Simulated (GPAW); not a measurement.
# Energy loss in GaAs at growing momentum

GaAs in the cubic space group F4̄3m; a = 5.654 Å. GPAW computed the loss function with PBE in the random-phase approximation, with local fields, on 11 × 11 × 11 k-points and with Lorentzian lines of 0.30 eV full width. Each curve belongs to one momentum that the fast electron hands over, and is widened by a Gaussian of 0.8 eV, much as a spectrometer would do.

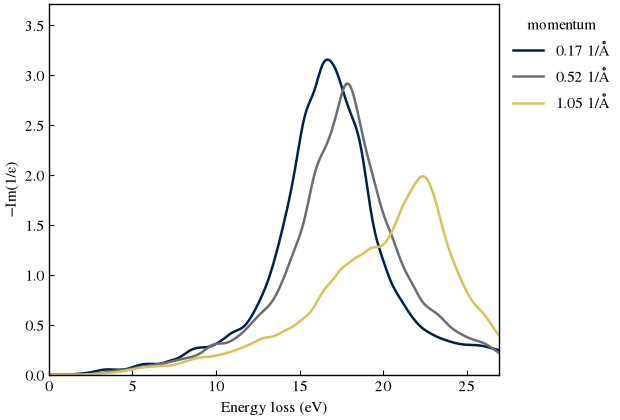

| momentum (1/Å) | highest point (eV) | its height |
| --- | --- | --- |
| 0.17 | 16.7 | 3.16 |
| 0.52 | 17.9 | 2.92 |
| 1.05 | 22.4 | 1.99 |

The highest point moves up with momentum, from 16.7 to 22.4 eV. Such a step can come from weight that passes from one maximum to another, rather than from one excitation that shifts. The momentum points along a body diagonal of the cube.

Small ripples in the curves can come from the mesh.

Wall times in the study that this comes from, which may hold more runs than are used here (GPAW, PBE, GaAs, 2 atoms, cutoff 500 eV), all on 1 thread of Arm Neoverse V2, shared host:

| run | k-mesh | local-field cutoff | wall time |
| --- | --- | --- | --- |
| SCF | 7×7×7 | – | 3.9 s |
| states at fixed density | 11×11×11 | – | 33 s |
| loss spectrum | 11×11×11 | 60 eV | 22 s |

Each time is that of one step. Some steps read the files of earlier runs, which need not all be listed here.
